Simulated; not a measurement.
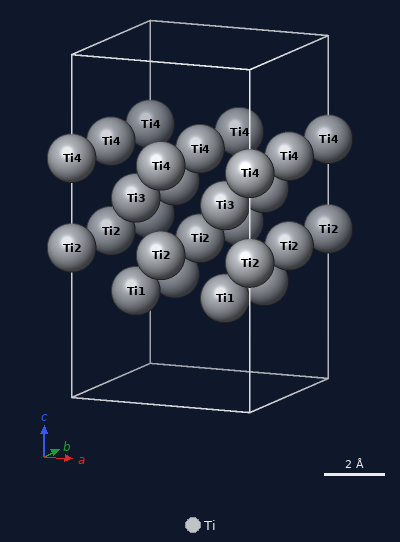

Fig. 1: The input geometry (spheres-only view of the 2 × 2 repeat of the cell, with the vacuum cut short, seen slightly off an axis; atoms are numbered from 1 in the order of the input).

## Single-point calculation of Ti

Ti (slab, 4 atoms in the cell), computed with DFT PBE, scalar-relativistic, plane waves, PAW, PAW set soft_1, no spin polarisation.

The structure derives from an entry of the Crystallography Open Database. Figures and captions count atoms from 1; the log counts them from 0 in places.

**The input**
```yaml
crystal:
  lattice:
    - [3.2553359259, 0.0, 0.0]
    - [0.0, 3.2553359259, 0.0]
    - [0.0, 0.0, 20.1793674375]
  atoms:
    - { symbol: Ti, position: [0.5, 0.5, 0.198222269] }
    - { symbol: Ti, position: [0.0, 0.0, 0.2788822782] }
    - { symbol: Ti, position: [0.5, 0.5, 0.3551865247] }
    - { symbol: Ti, position: [0.0, 0.0, 0.4301109767] }
basis:
  ecutwfc: 420
kpoints:
  mp_grid: { grid: [8, 8, 1] }
hamiltonian:
  xc: pbe
  pseudopotentials: { kind: paw, paw: { folder: soft_1 } }
scf:
  occupations: { method: gaussian, width: 0.1 }
output:
  forces: true
  eigenvalues: true
efield:
  axis: 3
  dipole_correction: true
  ramp_width: 0.04
```

Machine: 1 thread of Arm Neoverse V1, 24 GiB of memory available, shared host.

Run as:
```bash
dft run input.yaml --threads 1 --pin off --max-ram 3072MiB --backend cpu --events-out ev --progress --plain --runs-dir out
```

**Output**
```
Engine: dft, aarch64-unknown-linux-gnu
Pseudopotentials: kind: paw
Pseudopotential: Ti, paw, valence charge 12, recommended cutoff 420 eV (normal), [file]
Functional definition: PBE
  parameter kappa = 0.804
  parameter beta = 0.06672455060314922
  exchange = pbe_x(kappa = kappa, mu = beta*pi^2/3)
  correlation = pbe_c(beta = beta)
Crystal: 4 atoms, lattice volume = 213.845 Å³
Basis set: ecut = 420 eV, 4227 PW (Γ), exchange–correlation on 48×48×270 points (8 copies of the dense FFT grid, shifted against one another)
Bands: 29, of which v1, the nominal top of the filled ones, is band 24 counted from 1 (23 counted from 0)
Symmetry: 8 space group operations
Space group: P4mm (ITA 99), of the structure as read, at distance tolerance 6.0e-5 Å
k-points: 15 of 64
Non-local potential: Ti, projectors of the file, l = 0: 3, l = 1: 2, l = 2: 3, l = 3: 1
PAW form: soft (Blöchl's): semilocal exchange-correlation on the pseudo side does not see the compensation charge
PAW one-centre angular grid: Ti, 590 points (default); XC on 64 Gauss nodes
Initial density: superposition of atomic densities (neutral atoms: chi_scale 0, normalization atom)
Initial wavefunctions: pseudopotential atomic-orbital guess
Functional: x = pbe(κ = 0.804, μ = 0.2195149727645171), c = pbe(β = 0.06672455060314922)
SCF iter   1: F=—  HF=-10002.375821 eV  |F-HF|=—  |Δ(HF+E_count)|=         —  Δρ=6.96e-2  dr2=7.14e1  ethr=3.10e-3  p=0.000 e·Å  D=4.58e-8 V/Å  ΔV_dip=-0.00 eV  dr2_dipole=5.23e-1  V_vac-E_F(+/−)=8.19/8.19 eV  ⟨swp⟩=8.2  Hψ=2170  notcnv=0
efield: sawtooth ramp at fractional position 0.7942 (placed from the atoms, in the widest stretch of the axis that holds none; the zero of the levels goes with the place), width 0.0400; the density the first Hamiltonian is built on has a dipole p = 0.000 e·Å; the dipole correction subtracts the counter field D = 4.58e-8 V/Å, which shifts the + side's vacuum level by -0.00 eV against the − side's; the planar-averaged density in the ramp window peaks in size at 9.6e-8 e/Å³
preconditioner: auto → LDOS  [metal: Δε(μ)=0.055 eV  Ē_g=2.928 eV  σ=0.100 eV  W_gap=0.30  n_scr=32 (ndim 8)  ℏωp=10.2 eV  f_vac=0.554  D(μ)=4.99/eV (n_scr^D=32)  β→1.0]
SCF iter   2: F=—  HF=-10002.286651 eV  |F-HF|=—  |Δ(HF+E_count)|=   8.92e-2  Δρ=1.07e-1  dr2=1.40e2  ethr=3.10e-3  p=-0.069 e·Å  D=-5.80e-2 V/Å  ΔV_dip=1.17 eV  dr2_dipole=1.04e0  V_vac-E_F(+/−)=1.43/0.26 eV  ⟨swp⟩=7.7  Hψ=2068  notcnv=0  defer=5
SCF iter   3: F=—  HF=-9996.500486 eV  |F-HF|=—  |Δ(HF+E_count)|=    5.79e0  Δρ=3.46e-2  dr2=1.13e1  ethr=3.10e-3  p=-0.033 e·Å  D=-2.83e-2 V/Å  ΔV_dip=0.57 eV  dr2_dipole=2.31e-1  V_vac-E_F(+/−)=3.61/3.05 eV  ⟨swp⟩=6.1  Hψ=1339  notcnv=0  defer=5
SCF iter   4: F=—  HF=-9996.266194 eV  |F-HF|=—  |Δ(HF+E_count)|=   2.34e-1  Δρ=1.01e-2  dr2=1.71e0  ethr=3.10e-3  p=-0.006 e·Å  D=-4.92e-3 V/Å  ΔV_dip=0.10 eV  dr2_dipole=6.92e-2  V_vac-E_F(+/−)=4.31/4.21 eV  ⟨swp⟩=3.6  Hψ=863  notcnv=0  defer=3
SCF iter   5: F=—  HF=-9996.187294 eV  |F-HF|=—  |Δ(HF+E_count)|=   7.89e-2  Δρ=3.39e-3  dr2=4.01e-2  ethr=3.10e-3  p=-0.008 e·Å  D=-6.53e-3 V/Å  ΔV_dip=0.13 eV  dr2_dipole=3.13e-3  V_vac-E_F(+/−)=3.65/3.52 eV  ⟨swp⟩=2.4  Hψ=580  notcnv=0  defer=2
SCF iter   6: F=—  HF=-9996.187481 eV  |F-HF|=—  |Δ(HF+E_count)|=   1.87e-4  Δρ=1.59e-3  dr2=1.71e-2  ethr=8.36e-5  p=-0.004 e·Å  D=-3.22e-3 V/Å  ΔV_dip=0.06 eV  dr2_dipole=2.46e-3  V_vac-E_F(+/−)=3.51/3.45 eV  ⟨swp⟩=2.7  Hψ=702  notcnv=0  defer=3
SCF iter   7: F=—  HF=-9996.187294 eV  |F-HF|=—  |Δ(HF+E_count)|=   1.86e-4  Δρ=7.04e-4  dr2=5.68e-3  ethr=3.56e-5  p=-0.002 e·Å  D=-1.72e-3 V/Å  ΔV_dip=0.03 eV  dr2_dipole=6.23e-4  V_vac-E_F(+/−)=3.43/3.39 eV  ⟨swp⟩=2.0  Hψ=507  notcnv=0  defer=3
SCF iter   8: F=—  HF=-9996.186616 eV  |F-HF|=—  |Δ(HF+E_count)|=   6.78e-4  Δρ=4.05e-4  dr2=1.55e-3  ethr=1.18e-5  p=-0.001 e·Å  D=-9.18e-4 V/Å  ΔV_dip=0.02 eV  dr2_dipole=3.78e-4  V_vac-E_F(+/−)=3.34/3.32 eV  ⟨swp⟩=2.0  Hψ=489  notcnv=0  defer=3
SCF iter   9: F=—  HF=-9996.186554 eV  |F-HF|=—  |Δ(HF+E_count)|=   6.20e-5  Δρ=1.88e-4  dr2=4.55e-4  ethr=3.22e-6  p=-0.000 e·Å  D=-1.48e-4 V/Å  ΔV_dip=0.00 eV  dr2_dipole=4.23e-5  V_vac-E_F(+/−)=3.25/3.24 eV  ⟨swp⟩=2.3  Hψ=549  notcnv=0  defer=3
SCF iter  10: F=—  HF=-9996.186543 eV  |F-HF|=—  |Δ(HF+E_count)|=   1.16e-5  Δρ=1.14e-4  dr2=1.37e-4  ethr=9.49e-7  p=-0.000 e·Å  D=-2.38e-4 V/Å  ΔV_dip=0.00 eV  dr2_dipole=4.45e-5  V_vac-E_F(+/−)=3.24/3.23 eV  ⟨swp⟩=1.7  Hψ=478  notcnv=0  defer=3
SCF iter  11: F=—  HF=-9996.186528 eV  |F-HF|=—  |Δ(HF+E_count)|=   1.44e-5  Δρ=2.14e-5  dr2=1.34e-6  ethr=2.86e-7  p=-0.001 e·Å  D=-4.83e-4 V/Å  ΔV_dip=0.01 eV  dr2_dipole=1.55e-10  V_vac-E_F(+/−)=3.25/3.24 eV  ⟨swp⟩=1.9  Hψ=490  notcnv=0  defer=3
SCF iter  12: F=—  HF=-9996.186597 eV  |F-HF|=—  |Δ(HF+E_count)|=   6.84e-5  Δρ=6.35e-6  dr2=1.92e-7  ethr=2.78e-9  p=-0.001 e·Å  D=-4.89e-4 V/Å  ΔV_dip=0.01 eV  dr2_dipole=2.24e-9  V_vac-E_F(+/−)=3.25/3.24 eV  ⟨swp⟩=3.8  Hψ=789  notcnv=0  defer=3
SCF iter  13: F=-9996.186597 eV  HF=-9996.186597 eV  |F-HF|=8.92e-9  |Δ(HF+E_count)|=   1.68e-7  Δρ=2.78e-6  dr2=2.12e-8  ethr=2.08e-10  p=-0.001 e·Å  D=-4.83e-4 V/Å  ΔV_dip=0.01 eV  dr2_dipole=1.48e-12  V_vac-E_F(+/−)=3.25/3.24 eV  ⟨swp⟩=13.3  Hψ=2298  notcnv=0
SCF 1 converged in 13 iterations: F = -9996.186597 eV  dr2 = 2.12e-8
  greatest PAW one-centre occupation: 0.999 electrons in one spin orbital (limit 2), on the Ti atom at site 0 (counted from 0), in its partial waves of l = 0
```

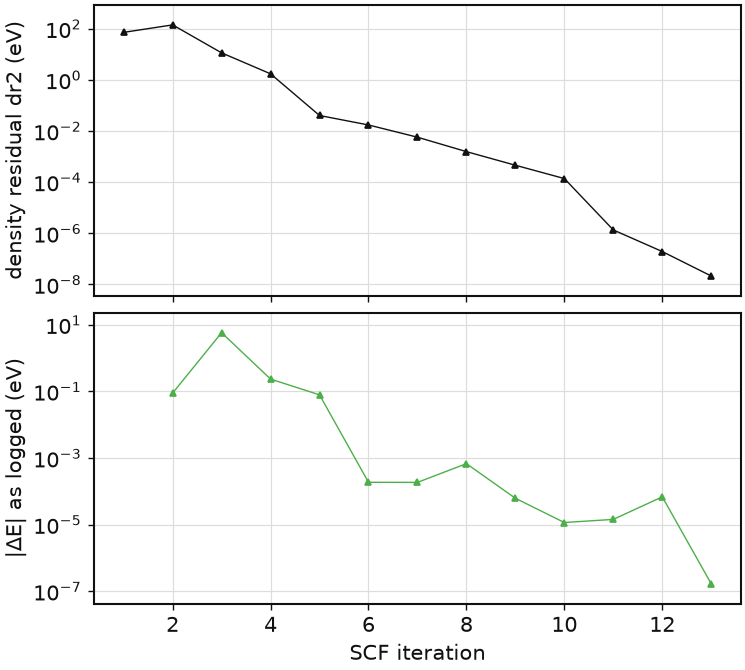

Fig. 2: Convergence of the self-consistent field: density residual dr2 and size of the energy change against the SCF iteration. The residual falls almost steadily, with no more than small rises.

```
SCF converged after 13 iterations
Free energy (F): -9996.186597 eV
Harris-Foulkes:  -9996.186597 eV  (|F-HF|=8.92e-9)
Internal energy: -9996.147969 eV  (E = F + TS)
E sigma→0 (E₀):  -9996.167283 eV
Entropy (-TS):   -0.038628 eV (-9.657 meV/atom)
Fermi energy:    2.175533 eV
Dipole field:    D = -0.000482 V/Å  (p = -0.000569 e·Å, saw-weighted, corrected)
Work function:   Φ+ = 3.2542 eV   Φ− = 3.2445 eV
Levels:          The Fermi level and band energies are counted from a zero that moves with the ramp; work functions are not
--- Per-component energies (eV) ---
  E_band       = -1157.820689
  E_kinetic    = 1121.694376
  E_local      = -35472.282766  (includes V_loc(G=0)·N_el)
  E_nonlocal   = 244.005448
  E_hartree    = 17111.410549
  E_xc         = -461.165169
  E_vxc        = -577.090255  (∫ρ·V_xc dr)
  E_paw        = -4169.549503  (= ΣΔE_a)
  E_vpaw       = -696.961301  (= ΣTr[D̂ρ^β])
  E_aug_tail   = -0.000304  (compensation charges beyond the density's cutoff)
  E_efield     = 0.000000  (sawtooth field / dipole correction)
  E_vefield    = 0.000669  (∫n·V_field dr)
  E_ewald      = 11629.739401
  E_smearing   = -0.038628  (= −TS)
  E_closure    = 0.000000  (closes the sum)
  Σ components = -9996.186597   (vs F -9996.186597, Δ=0.00e0)
--- Forces (eV/Å), atoms counted from 1 ---
  atom   1  Ti    -0.00000000     0.00000000     0.57052546
  atom   2  Ti     0.00000000     0.00000000    -0.53115579
  atom   3  Ti     0.00000000     0.00000000     0.02817059
  atom   4  Ti    -0.00000000     0.00000000    -0.06755971
  max |Σ_I F_I| component: 1.94e-5 eV/Å
--- Band table (eV; the first three rows and the last of 15) ---
  k-point 0: bands = ["-54.8532", "-54.7251", "-54.1225", "-53.9472", "-31.2225", "-31.0976", "-31.0230", "-31.0230", "-30.9190", "-30.9190", "-30.4863", "-30.3756", "-30.3756", "-30.2058", "-30.0738", "-30.0738", "-3.0893", "-1.5287", "0.0413", "0.2511", "0.3183", "1.3035", "2.3788", "2.4935", "2.8727", "3.0883", "3.0883", "3.2089", "3.2157"]
  k-point 1: bands = ["-54.8512", "-54.7226", "-54.1176", "-53.9508", "-31.2241", "-31.1012", "-31.0435", "-31.0187", "-30.9418", "-30.9129", "-30.4785", "-30.4088", "-30.3686", "-30.1818", "-30.0878", "-30.0858", "-2.8324", "-1.3167", "0.1631", "0.3497", "0.4717", "1.3496", "2.3625", "2.4420", "2.7425", "2.7857", "3.0171", "3.1798", "3.3193"]
  k-point 2: bands = ["-54.8462", "-54.7164", "-54.1048", "-53.9607", "-31.2286", "-31.1142", "-31.0895", "-31.0083", "-30.9920", "-30.8977", "-30.4754", "-30.4587", "-30.3476", "-30.1487", "-30.1192", "-30.1139", "-2.1133", "-0.7714", "0.3066", "0.5171", "0.8814", "1.6647", "2.1189", "2.3452", "2.4532", "2.5156", "2.9647", "3.2176", "3.2968"]
  k-point 14: bands = ["-54.8293", "-54.6975", "-54.0715", "-53.9681", "-31.1852", "-31.1510", "-31.1510", "-31.0610", "-31.0585", "-31.0585", "-30.5114", "-30.5114", "-30.3754", "-30.3055", "-30.1057", "-30.1057", "0.2570", "0.2610", "1.3010", "1.3377", "1.4869", "1.4869", "1.8069", "1.8069", "2.0414", "2.0414", "3.9126", "3.9126", "4.1429"]
```

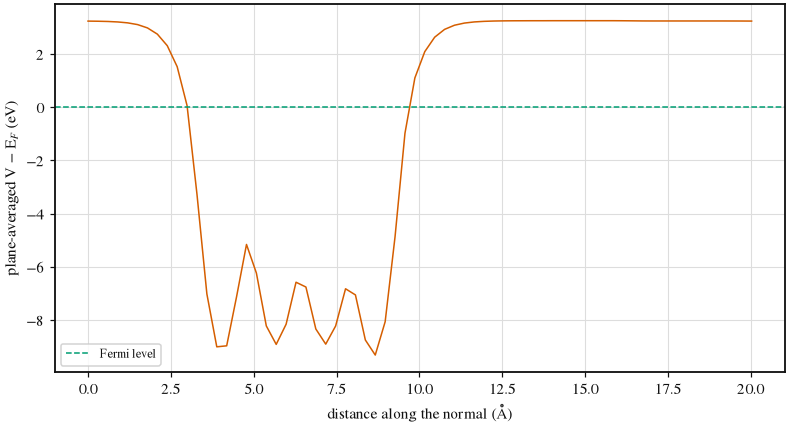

Fig. 3: Plane average of the electrostatic potential energy of an electron across the cell, from the Fermi level. The vacuum level lies 3.25 eV above the Fermi level.

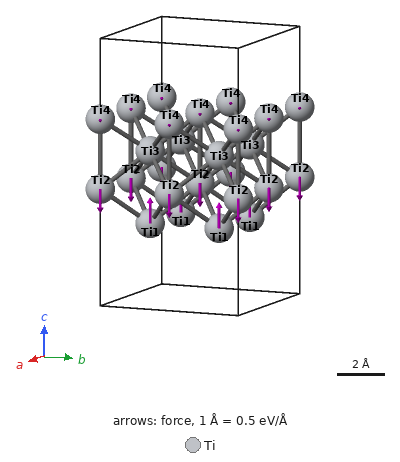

Fig. 4: Forces on the atoms as pink arrows (ball-and-stick view of the 2 × 2 repeat of the cell, with the vacuum cut short, seen slightly off an axis; atoms are numbered from 1 in the order of the input); the smallest are left out. The largest act on Ti1 (0.57 eV/Å); Ti2 (0.53 eV/Å). The geometry is not a stationary point of this energy.

**Results in brief**

| quantity | value |
| --- | --- |
| outcome | converged |
| electrons treated | 48 |
| free energy | −9996.1866 eV |
| work function, top face | 3.25 eV |
| work function, bottom face | 3.24 eV |
| Fermi energy | 2.176 eV |
| gap on the k-point mesh | none (metallic) |
| work function (upper face) | 3.25 eV |
| largest force (length of the vector) | 0.571 eV/Å |
| wall time | 12 s |
| peak memory | 0.37 GiB |
